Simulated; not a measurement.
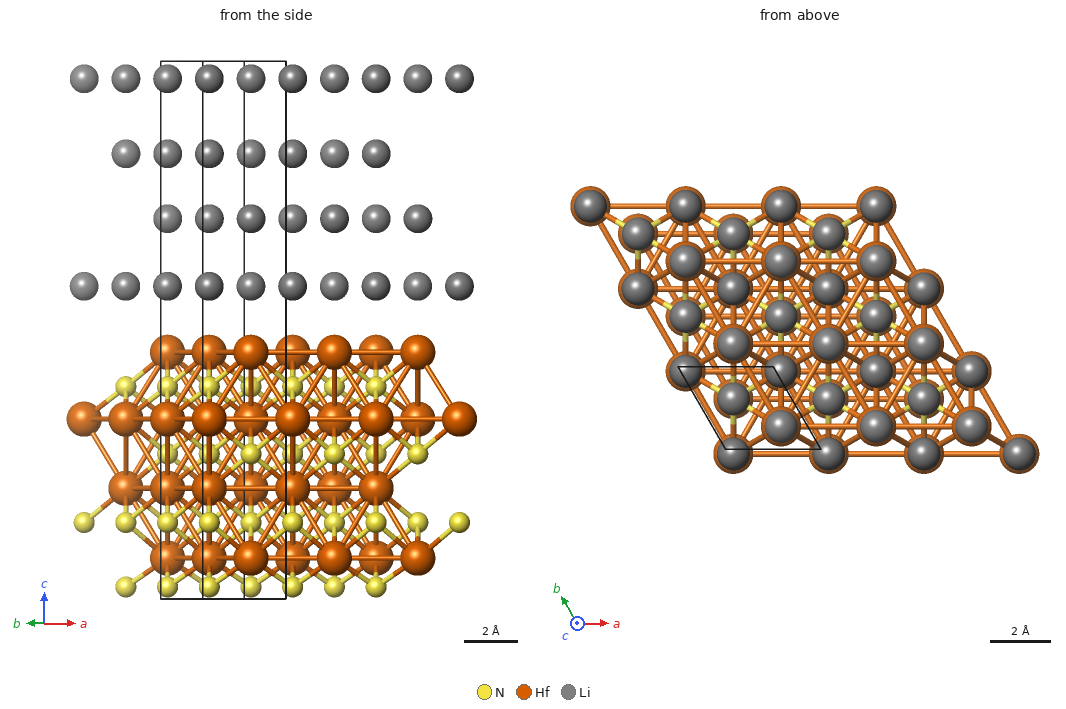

A ball-and-stick picture of a periodic stack of two materials, seen from the side and from above; the box is the simulation cell in a reduced setting, and 3×3 cells are drawn in the plane (a layer on the cell's face shows at both ends).

> What are the two materials, and along which planes are they stacked?

HfN (1 1 1) (Fm-3m, 8 atoms) and Li (1 1 1) (Fm-3m, 4 atoms).

> Give the in-plane cell and the period of the stack.

The in-plane vectors are 3.20 and 3.20 Å long, those of HfN, to which Li is strained; the stack repeats after 20.6 Å.

The atoms and the stacking vector were relaxed with DFT r2SCAN, scalar-relativistic, plane waves, PAW, the in-plane cell held. The two parents, named as they started, are listed structures, not always the stable forms, and thin layers can change their stacking on relaxation.

The r2SCAN cell relaxation behind this (12 atoms in its input) took 4.8 min of wall time on 4 threads of AMD EPYC 9R45 (Zen 5), with a peak memory of 1.9 GiB. The host was shared with other jobs. The program was a development build.
